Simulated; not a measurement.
# Birefringence of MgI₂

MgI₂ in the trigonal space group P3̄m1, with a = 4.140 Å and c = 6.880 Å. The program computed the response with PBE, from independent transitions between the bands, on a mesh of 6 × 6 × 3 k-points.

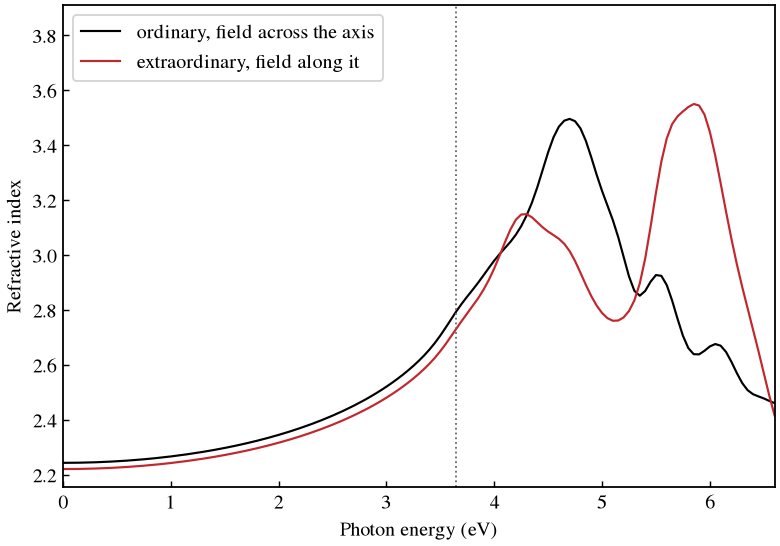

```
photon energy (eV)  ordinary  extraordinary  difference
                 0     2.244          2.221      −0.023
                 1     2.267          2.243      −0.024
                 2     2.345          2.317      −0.028
                 3     2.521          2.481      −0.040
```

In this calculation the crystal is optically negative below the gap: light polarised along the optic axis sees the lower index, and the difference far below the gap is −0.023. At 3.5 eV, just below the smallest vertical gap on the mesh of 3.64 eV, it is −0.057. The dotted line marks that gap. The run leaves out local fields, which act differently on the two directions, so the difference may come out otherwise with them.

Small bumps, above all near the onset, can be left over from the k-mesh. Excitons, which would raise the index near the gap, are left out. Since PBE tends to underestimate gaps, a measured index is probably lower. Spin–orbit coupling, sizeable for I, isn't included.

Run time: 27 s on 4 threads of Arm Neoverse V2, shared host (SCF and optical response, PBE, MgI2, 3 atoms, k-mesh 6×6×4, cutoff 420 eV, dense mesh 6×6×3).
